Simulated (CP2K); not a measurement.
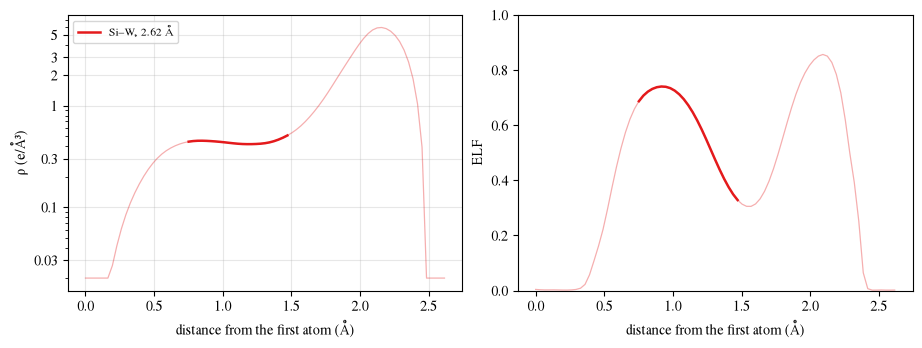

Figure 1: Si2W. Valence pseudo-density and electron localisation function along straight lines between neighbouring atoms. Thin, pale parts lie inside the atomic spheres.

Space group I4/mmm.

Computed with Kohn-Sham DFT of a periodic cell, PBEsol, GTH-PBE with UZH-TZVP basis (CP2K).

In a pseudopotential calculation such maps are meaningful between the atoms, not at the nuclei.

Input

```
&GLOBAL
  PROJECT si2w_scf
  RUN_TYPE ENERGY_FORCE
  PRINT_LEVEL LOW
&END GLOBAL
&FORCE_EVAL
  METHOD QS
  STRESS_TENSOR ANALYTICAL
  &DFT
    BASIS_SET_FILE_NAME BASIS_MOLOPT_UZH
    POTENTIAL_FILE_NAME POTENTIAL_UZH
    &MGRID
      CUTOFF 450
      REL_CUTOFF 60
      NGRIDS 4
    &END MGRID
    &QS
      METHOD GPW
      EPS_DEFAULT 1.0E-10
    &END QS
    &KPOINTS
      SCHEME MONKHORST-PACK 12 12 12
      GAMMA_CENTERED T
      SYMMETRY T
      SYMMETRY_BACKEND SPGLIB
    &END KPOINTS
    &SCF
      SCF_GUESS ATOMIC
      EPS_SCF 1.0E-6
      MAX_SCF 100
      ADDED_MOS 15
      CHOLESKY OFF
      EPS_EIGVAL 1.0E-7
      &DIAGONALIZATION ON
        ALGORITHM STANDARD
      &END DIAGONALIZATION
      &MIXING ON
        METHOD BROYDEN_MIXING
        ALPHA 0.4
        BETA 1.5
        NBUFFER 8
      &END MIXING
      &SMEAR ON
        METHOD FERMI_DIRAC
        ELECTRONIC_TEMPERATURE [K] 580.226
      &END SMEAR
    &END SCF
    &XC
      &XC_FUNCTIONAL
        &GGA_X_PBE_SOL
        &END GGA_X_PBE_SOL
        &GGA_C_PBE_SOL
        &END GGA_C_PBE_SOL
      &END XC_FUNCTIONAL
    &END XC
    &PRINT
      &KPOINTS ON
      &END KPOINTS
      &MULLIKEN ON
      &END MULLIKEN
      &MO ON
        ENERGIES T
        OCCUPATION_NUMBERS T
        &EACH
          QS_SCF 0
        &END EACH
        ADD_LAST NUMERIC
      &END MO
      &LOWDIN ON
      &END LOWDIN
      &HIRSHFELD ON
        SHAPE_FUNCTION DENSITY
      &END HIRSHFELD
      &E_DENSITY_CUBE ON
        STRIDE 1
      &END E_DENSITY_CUBE
      &V_HARTREE_CUBE ON
        STRIDE 1
      &END V_HARTREE_CUBE
      &ELF_CUBE ON
        STRIDE 1
      &END ELF_CUBE
    &END PRINT
  &END DFT
  &SUBSYS
    &CELL
      A 4.5267083761 0.0000000000 0.0000000000
      B 2.2450260627 3.9307692250 0.0000000000
      C -3.3858672194 -1.9653846125 2.2724997734
      PERIODIC XYZ
    &END CELL
    &COORD
      W   0.0000000000 0.0000000000 0.0000000000
      Si  4.5052349221 2.6151407654 0.0000000000
      Si  2.2664995167 1.3156284596 0.0000000000
    &END COORD
    &KIND W
      BASIS_SET TZVP-MOLOPT-PBE-GTH-q14
      POTENTIAL GTH-PBE-q14
    &END KIND
    &KIND Si
      BASIS_SET TZVP-MOLOPT-PBE-GTH-q4
      POTENTIAL GTH-PBE-q4
    &END KIND
    &PRINT
      &ATOMIC_COORDINATES ON
      &END ATOMIC_COORDINATES
      &CELL ON
      &END CELL
      &SYMMETRY ON
      &END SYMMETRY
    &END PRINT
  &END SUBSYS
  &PRINT
    &FORCES ON
    &END FORCES
    &STRESS_TENSOR ON
    &END STRESS_TENSOR
  &END PRINT
&END FORCE_EVAL
```

Command:

```sh
OMP_NUM_THREADS=1 cp2k.psmp -i si2w_scf.inp -o si2w_scf.out
```

Below, planes, directions and counts refer to the conventional cell (a = 3.21 Å, b = 3.21 Å, c = 7.83 Å, α = 90.00°, β = 90.00°, γ = 90.00°).

What can be read from the curves?

Answer. Si–W (2.62 Å): the density is about 0.43 e/Å³ at the midpoint; the ELF peaks at about 0.75 in the valence shell of Si, 0.9 Å from its nucleus, and is about 0.45 at the midpoint.

Cost: the PBEsol single point behind this (3 atoms in its input) took 3.6 min of wall time on one thread of Arm Neoverse V2. The host was shared with other jobs, which can slow a run.
